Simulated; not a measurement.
## V_Ga-Bi_N in GaN (F-43m), charge −3

Aim: the structure, spin and electronic states of V_Ga-Bi_N in GaN (F-43m) with charge −3. The model is a cell of 54 host atoms with 1 site emptied and Bi put on another atom's site.

Main program and level: unnamed code; plane-wave PAW DFT, r2SCAN; relaxation and single points of a defect supercell at fixed charge in a uniform background.

**1. Set-up**

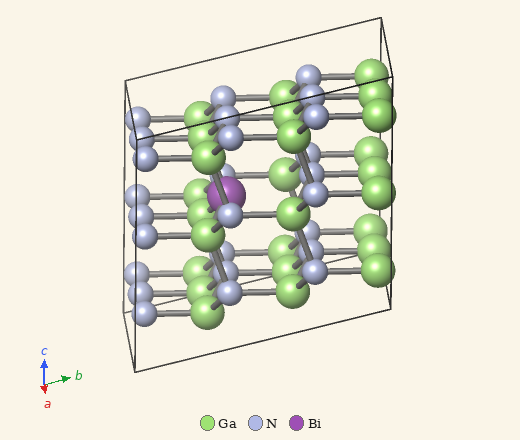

Start, viewed slightly off an axis; gallium green, nitrogen light blue, bismuth purple.

The cell holds 53 atoms: 26 Ga, 26 N and 1 Bi. Cell: a = 9.542 Å, b = 9.542 Å, c = 9.542 Å, α = 60.0°, β = 60.0°, γ = 60.0°. It derives from GaN (space group F-43m). Nearest the centre at fractional (0.375, 0.542, 0.708): Bi30 at 0.97 Å, Ga46 at 2.45 Å, N34 at 2.45 Å, Ga29 at 2.45 Å, Ga25 at 2.45 Å, N18 at 2.45 Å, N35 at 2.45 Å, N28 at 3.33 Å. The cell carries charge −3.

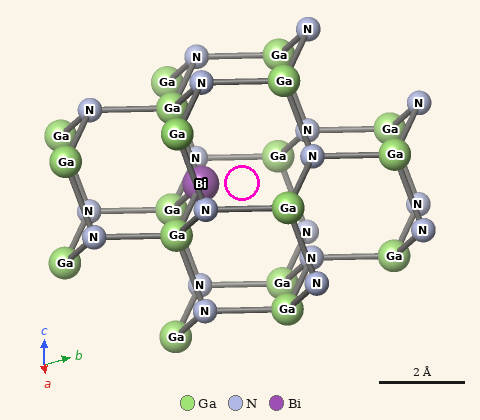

The atoms within 5 Å of the centre. A ring marks the centre wherever it is empty.

As a file:

```xyz
53
Lattice="0.0000 6.7473 6.7473 6.7473 0.0000 6.7473 6.7473 6.7473 0.0000" Properties=species:S:1:pos:R:3 pbc="T T T"
Ga    0.0000    0.0000    0.0000
N     1.1245    1.1245    1.1245
Ga    2.2491    2.2491    0.0000
N     3.3736    3.3736    1.1245
Ga    4.4982    4.4982    0.0000
N     5.6227    5.6227    1.1245
Ga    2.2491    0.0000    2.2491
N     3.3736    1.1245    3.3736
Ga    4.4982    2.2491    2.2491
N     5.6227    3.3736    3.3736
Ga    6.7473    4.4982    2.2491
N     7.8718    5.6227    3.3736
Ga    4.4982    0.0000    4.4982
N     5.6227    1.1245    5.6227
Ga    6.7473    2.2491    4.4982
N     7.8718    3.3736    5.6227
Ga    8.9964    4.4982    4.4982
N    10.1209    5.6227    5.6227
Ga    0.0000    2.2491    2.2491
N     1.1245    3.3736    3.3736
Ga    2.2491    4.4982    2.2491
N     3.3736    5.6227    3.3736
Ga    4.4982    6.7473    2.2491
N     5.6227    7.8718    3.3736
Ga    2.2491    2.2491    4.4982
N     3.3736    3.3736    5.6227
Ga    4.4982    4.4982    4.4982
N     5.6227    5.6227    5.6227
Ga    6.7473    6.7473    4.4982
Bi    7.8718    7.8718    5.6227
Ga    4.4982    2.2491    6.7473
N     5.6227    3.3736    7.8718
Ga    6.7473    4.4982    6.7473
N     7.8718    5.6227    7.8718
N    10.1209    7.8718    7.8718
Ga    0.0000    4.4982    4.4982
N     1.1245    5.6227    5.6227
Ga    2.2491    6.7473    4.4982
N     3.3736    7.8718    5.6227
Ga    4.4982    8.9964    4.4982
N     5.6227   10.1209    5.6227
Ga    2.2491    4.4982    6.7473
N     3.3736    5.6227    7.8718
Ga    4.4982    6.7473    6.7473
N     5.6227    7.8718    7.8718
Ga    6.7473    8.9964    6.7473
N     7.8718   10.1209    7.8718
Ga    4.4982    4.4982    8.9964
N     5.6227    5.6227   10.1209
Ga    6.7473    6.7473    8.9964
N     7.8718    7.8718   10.1209
Ga    8.9964    8.9964    8.9964
N    10.1209   10.1209   10.1209
```

Known beforehand: the electronic dielectric constant, 6.00, and the static one, 10.56, computed on the host (DFPT, PBEsol, on the r2SCAN cell), and a cell off the functional's own equilibrium shifts the ionic part.

The cell's shortest repeat is 9.5 Å.

The total moment is held at 2 μB.

**2. Relaxation, r2SCAN**

Each atom starts 0.05 Å or so off its site in a random direction: a symmetric start keeps its symmetry, and would miss off-centre moves and Jahn–Teller distortions. Forces are taken on a 2×2×2 shifted mesh. The cell holds 3 electrons more than the neutral one, with a uniform background that keeps it neutral on the whole. The moment is locked at 2 μB to get this spin state; other moments, where tried, are runs of their own.

qm3_M2.relax/input.yaml reads:

```yaml
crystal:
  lattice:
    - [0.0, 6.74729083, 6.74729083]
    - [6.74729083, 0.0, 6.74729083]
    - [6.74729083, 6.74729083, 0.0]
  atoms:
    - { symbol: Ga, position: [0.0, 0.0, 0.0] }
    - { symbol: "N", position: [0.08333333, 0.08333333, 0.08333333] }
    - { symbol: Ga, position: [0.0, 0.0, 0.33333333] }
    - { symbol: "N", position: [0.08333333, 0.08333333, 0.41666667] }
    - { symbol: Ga, position: [0.0, 0.0, 0.66666667] }
    - { symbol: "N", position: [0.08333333, 0.08333333, 0.75] }
    - { symbol: Ga, position: [0.0, 0.33333333, 0.0] }
    - { symbol: "N", position: [0.08333333, 0.41666667, 0.08333333] }
    - { symbol: Ga, position: [0.0, 0.33333333, 0.33333333] }
    - { symbol: "N", position: [0.08333333, 0.41666667, 0.41666667] }
    - { symbol: Ga, position: [0.0, 0.33333333, 0.66666667] }
    - { symbol: "N", position: [0.08333333, 0.41666667, 0.75] }
    - { symbol: Ga, position: [0.0, 0.66666667, 0.0] }
    - { symbol: "N", position: [0.08333333, 0.75, 0.08333333] }
    - { symbol: Ga, position: [0.0, 0.66666667, 0.33333333] }
    - { symbol: "N", position: [0.08333333, 0.75, 0.41666667] }
    - { symbol: Ga, position: [0.0, 0.66666667, 0.66666667] }
    - { symbol: "N", position: [0.08333333, 0.75, 0.75] }
    - { symbol: Ga, position: [0.33333333, 0.0, 0.0] }
    - { symbol: "N", position: [0.41666667, 0.08333333, 0.08333333] }
    - { symbol: Ga, position: [0.33333333, 0.0, 0.33333333] }
    - { symbol: "N", position: [0.41666667, 0.08333333, 0.41666667] }
    - { symbol: Ga, position: [0.33333333, 0.0, 0.66666667] }
    - { symbol: "N", position: [0.41666667, 0.08333333, 0.75] }
    - { symbol: Ga, position: [0.33333333, 0.33333333, 0.0] }
    - { symbol: "N", position: [0.41666667, 0.41666667, 0.08333333] }
    - { symbol: Ga, position: [0.33333333, 0.33333333, 0.33333333] }
    - { symbol: "N", position: [0.41666667, 0.41666667, 0.41666667] }
    - { symbol: Ga, position: [0.33333333, 0.33333333, 0.66666667] }
    - { symbol: Bi, position: [0.41666667, 0.41666667, 0.75] }
    - { symbol: Ga, position: [0.33333333, 0.66666667, 0.0] }
    - { symbol: "N", position: [0.41666667, 0.75, 0.08333333] }
    - { symbol: Ga, position: [0.33333333, 0.66666667, 0.33333333] }
    - { symbol: "N", position: [0.41666667, 0.75, 0.41666667] }
    - { symbol: "N", position: [0.41666667, 0.75, 0.75] }
    - { symbol: Ga, position: [0.66666667, 0.0, 0.0] }
    - { symbol: "N", position: [0.75, 0.08333333, 0.08333333] }
    - { symbol: Ga, position: [0.66666667, 0.0, 0.33333333] }
    - { symbol: "N", position: [0.75, 0.08333333, 0.41666667] }
    - { symbol: Ga, position: [0.66666667, 0.0, 0.66666667] }
    - { symbol: "N", position: [0.75, 0.08333333, 0.75] }
    - { symbol: Ga, position: [0.66666667, 0.33333333, 0.0] }
    - { symbol: "N", position: [0.75, 0.41666667, 0.08333333] }
    - { symbol: Ga, position: [0.66666667, 0.33333333, 0.33333333] }
    - { symbol: "N", position: [0.75, 0.41666667, 0.41666667] }
    - { symbol: Ga, position: [0.66666667, 0.33333333, 0.66666667] }
    - { symbol: "N", position: [0.75, 0.41666667, 0.75] }
    - { symbol: Ga, position: [0.66666667, 0.66666667, 0.0] }
    - { symbol: "N", position: [0.75, 0.75, 0.08333333] }
    - { symbol: Ga, position: [0.66666667, 0.66666667, 0.33333333] }
    - { symbol: "N", position: [0.75, 0.75, 0.41666667] }
    - { symbol: Ga, position: [0.66666667, 0.66666667, 0.66666667] }
    - { symbol: "N", position: [0.75, 0.75, 0.75] }
  host:
    repeats: [3, 3, 3]
    atoms:
      - { symbol: Ga, position: [0.0, 0.0, 0.0] }
      - { symbol: "N", position: [0.25, 0.25, 0.25] }
total_charge: -3
basis:
  ecutwfc: 500
  xc_grid: 2
hamiltonian:
  xc: r2scan
  pseudopotentials: { kind: paw, paw: { folder: soft_1 } }
kpoints:
  mp_grid: { grid: [2, 2, 2], shift: [0.5, 0.5, 0.5] }
magnetization:
  spin_polarized: true
  initial_magnetization: 2
  spin_locking: { lock_magnetization: hard }
scf:
  occupations: { method: fixed }
  max_iter: 80
output:
  forces: true
  charged_corrections:
    epsilon: 6.0
    static_epsilon: 10.56
    defect_position: [0.375, 0.541667, 0.708333]
relax:
  f_tol: 0.02
  max_steps: 80
  random_displacement: { amplitude: 0.05, seed: 604 }
checkpoint:
  write: "../qm3_M2.relax.run"
  compress: false
  write_wavefunctions: true
  write_every: 100000
```

On the command line:

```sh
$ dft run input.yaml --threads 4 --pin off --max-ram 15073MiB --backend cpu --events-out ev --progress --plain --runs-dir out
```

Numbers of over 12 decimals in the logs are rounded to 6 here.

Log:

```text
[... repeated set-up lines and file paths are left out, and long positions are rounded to six places ...]
Warning: This run holds its total moment fixed (magnetization.spin_locking.lock_magnetization: hard) and mixes its density by anderson or broyden (scf.mixing.algorithm, typed or taken by auto). [...]
Engine: dft, aarch64-unknown-linux-gnu
Pseudopotentials: kind: paw
Pseudopotential: Ga, paw, valence charge 13, recommended cutoff 500 eV (meta_gga), soft_1/Ga.paw
Pseudopotential: N, paw, valence charge 5, recommended cutoff 500 eV (meta_gga), soft_1/N.paw
Pseudopotential: Bi, paw, valence charge 15, recommended cutoff 500 eV (meta_gga), soft_1/Bi.paw
Functional definition: r2SCAN
  parameter k0 = 0.174
  parameter k1 = 0.065
  parameter a1 = 4.9479
  exchange = r2scan_x(k0 = k0, k1 = k1, a1 = a1)
  correlation = r2scan_c
Crystal: 53 atoms, lattice volume = 614.353 Å³
Basis set: ecut = 500 eV, 15593 PW (Γ), exchange–correlation on 144×144×144 points (8 copies of the dense FFT grid, shifted against one another)
Bands: 297, of which v1, the nominal top of the filled ones, is band 243 counted from 1 (242 counted from 0)
Symmetry: 1 space group operations
k-points: 4 of 8 (time reversal used)
Non-local potential: Ga, projectors of the file, l = 0: 2, l = 1: 2, l = 2: 3, l = 3: 1
Non-local potential: N, projectors of the file, l = 0: 2, l = 1: 2, l = 2: 1
Non-local potential: Bi, projectors of the file, l = 0: 2, l = 1: 2, l = 2: 2, l = 3: 1
PAW form: soft (Blöchl's): semilocal exchange-correlation on the pseudo side does not see the compensation charge
PAW frozen core: Ga, regenerated for the run's functional (the file was generated under x = pbe(κ = 0.804, μ = 0.219515), c = pbe(β = 0.066725))
PAW frozen core: N, regenerated for the run's functional (the file was generated under x = pbe(κ = 0.804, μ = 0.219515), c = pbe(β = 0.066725))
PAW frozen core: Bi, regenerated for the run's functional (the file was generated under x = pbe(κ = 0.804, μ = 0.219515), c = pbe(β = 0.066725))
PAW one-centre angular grid: Ga, 590 points (default); XC on 160 Gauss nodes
PAW one-centre angular grid: N, 302 points (default); XC on 160 Gauss nodes
PAW one-centre angular grid: Bi, 590 points (default); XC on 160 Gauss nodes
Initial density: superposition of atomic densities (chi_scale 0.1, normalization cell, long waves kept (reshape's long-wave potential 0.23 eV rms))
Starting moments: Σ|m| = 2 μB on 53 of 53 sites
Initial wavefunctions: pseudopotential atomic-orbital guess
Functional: x = r2scan, c = r2scan; τ floored in thin density (d = 2e-4 eV/Å³)
SCF iter   1: F=—  HF=-120948.198190 eV  |F-HF|=—  |Δ(HF+E_count)|=         —  Δρ=4.89e-2 (↑4.68e-2 ↓4.89e-2)  dr2=5.67e1  dr2_τ=1.91e0  dr2_m=1.41e-1  M=2.000 μB ∫|m|=2.020 μB  β_m=1.20  ethr=3.10e-3  ⟨swp⟩=5.0  Hψ=8215  notcnv=0  defer=399
preconditioner: auto → Resta (q_TF=auto, 2.624 Å⁻¹)  ε∞=4.5  [insulator: Δε(μ)=0.269 eV  Ē_g=17.576 eV  n_scr=168 (ndim 8)  ℏωp=33.0 eV  f_vac=0.000  ε∞_Penn≈4.5]
spin=Collinear: Resta preconditioning applied to the charge; magnetization (m = ρ↑ − ρ↓) channel mixes plain (no charge-response kernel on spin).
SCF iter   2: F=—  HF=-120941.273411 eV  |F-HF|=—  |Δ(HF+E_count)|=    6.92e0  Δρ=3.10e-2 (↑3.10e-2 ↓3.01e-2)  dr2=2.03e1  dr2_τ=8.69e-2  dr2_m=4.62e-3  M=2.000 μB ∫|m|=2.094 μB  β_m=1.20  ethr=3.10e-3  ⟨swp⟩=2.0  Hψ=3682  notcnv=0  defer=399  κ⁻¹=1.0e0(r=1)
SCF iter   3: F=—  HF=-120940.798991 eV  |F-HF|=—  |Δ(HF+E_count)|=   4.74e-1  Δρ=1.61e-2 (↑1.54e-2 ↓1.61e-2)  dr2=3.77e0  dr2_τ=2.06e-2  dr2_m=5.19e-3  M=2.000 μB ∫|m|=2.136 μB  β_m=1.20  ethr=3.10e-3  ⟨swp⟩=2.1  Hψ=3443  notcnv=0  defer=401  κ⁻¹=8.5e-2(r=2)
SCF iter   4: F=—  HF=-120941.125859 eV  |F-HF|=—  |Δ(HF+E_count)|=   3.27e-1  Δρ=9.41e-3 (↑9.41e-3 ↓8.96e-3)  dr2=1.21e0  dr2_τ=1.07e-2  dr2_m=1.79e-3  M=2.000 μB ∫|m|=2.114 μB  β_m=1.20  ethr=7.76e-4  ⟨swp⟩=2.0  Hψ=2629  notcnv=0  defer=413  κ⁻¹=1.4e-2(r=3)
SCF iter   5: F=—  HF=-120941.172045 eV  |F-HF|=—  |Δ(HF+E_count)|=   4.62e-2  Δρ=1.90e-3 (↑1.90e-3 ↓1.84e-3)  dr2=7.72e-2  dr2_τ=4.95e-4  dr2_m=1.92e-3  M=2.000 μB ∫|m|=2.110 μB  β_m=1.20  ethr=2.49e-4  ⟨swp⟩=3.0  Hψ=3866  notcnv=0  defer=416  κ⁻¹=1.1e-3(r=4)
SCF iter   6: F=—  HF=-120941.181653 eV  |F-HF|=—  |Δ(HF+E_count)|=   9.61e-3  Δρ=1.31e-3 (↑1.23e-3 ↓1.31e-3)  dr2=3.63e-2  dr2_τ=2.26e-4  dr2_m=1.58e-4  M=2.000 μB ∫|m|=2.121 μB  β_m=1.20  ethr=1.59e-5  ⟨swp⟩=2.0  Hψ=2495  notcnv=0  defer=416  κ⁻¹=5.6e-4(r=5)
SCF iter   7: F=—  HF=-120941.193871 eV  |F-HF|=—  |Δ(HF+E_count)|=   1.22e-2  Δρ=6.74e-4 (↑6.51e-4 ↓6.74e-4)  dr2=7.41e-3  dr2_τ=5.39e-5  dr2_m=5.34e-5  M=2.000 μB ∫|m|=2.126 μB  β_m=1.20  ethr=7.46e-6  ⟨swp⟩=2.2  Hψ=3944  notcnv=0  defer=416  κ⁻¹=8.0e-5(r=6)
SCF iter   8: F=—  HF=-120941.197375 eV  |F-HF|=—  |Δ(HF+E_count)|=   3.50e-3  Δρ=3.82e-4 (↑3.82e-4 ↓3.67e-4)  dr2=1.49e-3  dr2_τ=1.16e-5  dr2_m=1.01e-5  M=2.000 μB ∫|m|=2.120 μB  β_m=1.20  ethr=1.52e-6  ⟨swp⟩=2.1  Hψ=3979  notcnv=0  defer=416  κ⁻¹=1.6e-5(r=7)
SCF iter   9: F=—  HF=-120941.198346 eV  |F-HF|=—  |Δ(HF+E_count)|=   9.71e-4  Δρ=1.88e-4 (↑1.74e-4 ↓1.88e-4)  dr2=4.35e-4  dr2_τ=1.51e-6  dr2_m=2.09e-6  M=2.000 μB ∫|m|=2.121 μB  β_m=1.20  ethr=3.07e-7  ⟨swp⟩=2.0  Hψ=3809  notcnv=0  defer=416  κ⁻¹=4.3e-6(r=8)
[...]
relax step   8: F+E_penalty+E_count = -120955.77265318 eV  Δ(F+E_penalty+E_count) = -1.431e-3 eV  max|allowed force component| = 1.114e-2 eV/Å  Δτ_max = 0.0055 Å  (9 SCF iters, accepted)
NSCF: frozen V_eff on 4 k-points
the band table was solved once a step of the walk had ended and its energy, with any forces and stress, was formed, with the checks that follow a solve (9308 applications of the Hamiltonian). They found nothing against the state; [...]
iter 1 solved again at ethr=2.60e-12 eV; its pass at ethr=3.10e-3 eV (dr2=1.26e-8 eV) is discarded
SCF iter   1: F=—  HF=-120955.772653 eV  |F-HF|=—  |Δ(HF+E_count)|=         —  Δρ=8.18e-7 (↑8.11e-7 ↓8.18e-7)  dr2=1.26e-8  dr2_τ=9.46e-11  dr2_m=1.06e-10  M=2.000 μB ∫|m|=2.102 μB  β_m=1.20  ethr=2.60e-12  ⟨swp⟩=2.9  Hψ=8508  notcnv=0
SCF iter   2: F=-120955.772653 eV  HF=-120955.772653 eV  |F-HF|=8.69e-9  |Δ(HF+E_count)|=   8.40e-9  Δρ=6.38e-7 (↑6.38e-7 ↓6.26e-7)  dr2=7.82e-9  dr2_τ=4.15e-11  dr2_m=1.72e-11  M=2.000 μB ∫|m|=2.102 μB  ethr=2.59e-12  ⟨swp⟩=2.0  Hψ=4352  notcnv=0
SCF 9 converged in 2 iterations: F = -120955.772653 eV  dr2 = 7.82e-9
NSCF: frozen V_eff on 4 k-points
the band table was solved once a step of the walk had ended and its energy, with any forces and stress, was formed, with the checks that follow a solve (7053 applications of the Hamiltonian). They found nothing against the state; [...]
SCF converged after 2 iterations
Stability not checked: this state was not tested for a lower state beside it, because the mixer in use, unlike msr1, does not test its closes by its own steps (another_mixer; see scf.mixing.algorithm and scf.lower_state_search)
Magnetization: 2.0000 μB (244.0000 up, 242.0000 down)
Absolute magnetization: 2.0812 μB (∫|ρ↑−ρ↓|, with the PAW one-centre terms)
Spin contamination: 0.0054 ħ² per cell (⟨S²⟩ above its minimum at these occupations)
Per-site moments (μB) at R_I (Å): [(0.00420739, 0.801596), (0.013535, 0.805364), (0.00398346, 0.801800), [... 50 left out ...]
Free energy (F): -120955.772653 eV
Harris-Foulkes:  -120955.772653 eV  (|F-HF|=8.69e-9)
Internal energy: -120955.772653 eV  (E = F + TS)
E sigma→0 (E₀):  -120955.772653 eV
Fermi energy:    12.683626 (↑ 13.536602, ↓ 11.830649) eV
--- Per-component energies (eV) ---
  E_band       = -371.011807
  E_kinetic    = 6575.441685
  E_local      = -37937.106090  (includes V_loc(G=0)·N_el)
  E_nonlocal   = -969.356570
  E_hartree    = 23813.662800
  E_xc         = -3193.204921
  E_vxc        = -3840.329809  (∫ρ·V_xc dr)
  E_paw        = -66356.180683  (= ΣΔE_a)
  E_vpaw       = -12038.652338  (= ΣTr[D̂ρ^β])
  E_aug_tail   = 0.000718  (compensation charges beyond the density's cutoff)
  E_vtau       = 211.665860  (kinetic-family band-sum trace: ∫τ·v_τ [+ j·A + Jᵃ·Aᵃ] dr)
  E_ewald      = -42872.156570
  E_core_change = -16.873022  (= ΣΔE_core)
  E_smearing   = -0.000000  (= −TS)
  E_closure    = 0.000000  (closes the sum)
  E_deformation_potential = -54.763604  (in the stress; not in F)
  Σ components = -120955.772653   (vs F -120955.772653, Δ=0.00e0)
--- Forces (eV/Å), atoms counted from 1 ---
  atom   1  Ga     0.00446982     0.00306657     0.00396854
  atom   2  N     -0.00059032    -0.00669490    -0.00089580
  [... 9 atoms left out ...]
  atom  12  N      0.00009977     0.00885973    -0.00007418
  [... 5 atoms left out ...]
  atom  18  N      0.00814086    -0.00444198    -0.00279389
  [... 6 atoms left out ...]
  atom  25  Ga    -0.00508041    -0.00302088     0.00919493
  [... 2 atoms left out ...]
  atom  28  N      0.00235523     0.00104152     0.00171967
  atom  29  Ga    -0.00152839     0.00051193    -0.00327006
  atom  30  Bi    -0.00125744     0.00934959    -0.00658988
  [... 2 atoms left out ...]
  atom  33  Ga     0.00073397     0.00834636     0.00224948
  atom  34  N     -0.00936255    -0.00263754     0.01097021
  atom  35  N     -0.00607424    -0.00031670    -0.00169076
  [... 10 atoms left out ...]
  atom  46  Ga     0.00454787     0.00086899    -0.00974533
  [... 7 atoms left out ...]
  max |Σ_I F_I| component: 9.18e-4 eV/Å
--- Charged-cell corrections in eV (Makov–Payne, q = -3.000 e, ε = 10.560) ---
  F (periodic)     = -120955.772653  (uncorrected; the corrections below are reported, never added to it)
  E_corr1          = +2.084814  (monopole, q²α_M/2εL)
  F Makov-Payne    = -120953.687840  (F + E_corr1; no measured alignment; for a localised charge, not one spread in a band: unchecked)
  no potential alignment in this run, which stands beside a crystal: run the host's input off dft write-host-input, and read the two finished runs by dft place-levels (neither reads a slab, a wire or a sheet, whose cell leaves a vacuum)
--- Band table (eV; the first three rows and the last of 8) ---
  k-point 0 ↑: bands = ["-11.4450", "-11.4293", "-11.4116", "-11.3393", [... 289 left out ...] "19.2362", "19.4080", "19.7269", "20.0755"]
  k-point 1 ↑: bands = ["-11.4449", "-11.4293", "-11.4116", "-11.3393", [... 289 left out ...] "19.0722", "19.1497", "19.3959", "19.4935"]
  [... further k-points left out ...]
--- Relaxed structure (8 steps of the walk, 8 accepted, 0 SCFs on fresh bases) ---
  F+E_penalty+E_count = -120955.77265318 eV   max|allowed force component| = 1.114e-2 eV/Å
  atoms:
    - { symbol: Ga, position: [0.002163, -0.005135, 0.000667] }
    - { symbol: N, position: [0.083880, 0.080282, 0.084172] }
    [... 9 atoms left out ...]
    - { symbol: N, position: [0.076210, 0.413227, 0.752363] }
    [... 5 atoms left out ...]
    - { symbol: N, position: [0.058513, 0.756596, 0.758932] }
    [... 6 atoms left out ...]
    - { symbol: Ga, position: [0.327805, 0.334798, 0.009477] }
    [... 2 atoms left out ...]
    - { symbol: N, position: [0.419749, 0.413188, 0.408846] }
    - { symbol: Ga, position: [0.327973, 0.333983, 0.660577] }
    - { symbol: Bi, position: [0.371002, 0.554377, 0.703594] }
    [... 2 atoms left out ...]
    - { symbol: Ga, position: [0.336324, 0.664406, 0.331762] }
    - { symbol: N, position: [0.426317, 0.756520, 0.391221] }
    - { symbol: N, position: [0.425906, 0.754605, 0.758544] }
    [... 10 atoms left out ...]
    - { symbol: Ga, position: [0.676835, 0.334847, 0.660408] }
    [... 7 atoms left out ...]
```

It took 16 min on 4 threads of Arm Neoverse V2, shared host; peak memory 6.1 GiB; 60 min of CPU time.

[end of part 1 of 2]

[Logs are printed without paths, hosts, clocks, repeated set-up lines and the standing remarks that a program may print on its own settings, such as how far it seeks lower states.]

[Hosts, paths, dates, database ids (printed as entryN), source tags and the programs' standing remarks are cut or masked in the printed files.]

[A defect's name tells the site on which it was built; relaxed atoms can leave that site.]

[For some hosts the program warned that the k-mesh of the response run may be too coarse for force constants and the static dielectric constant; such warnings are not shown here.]
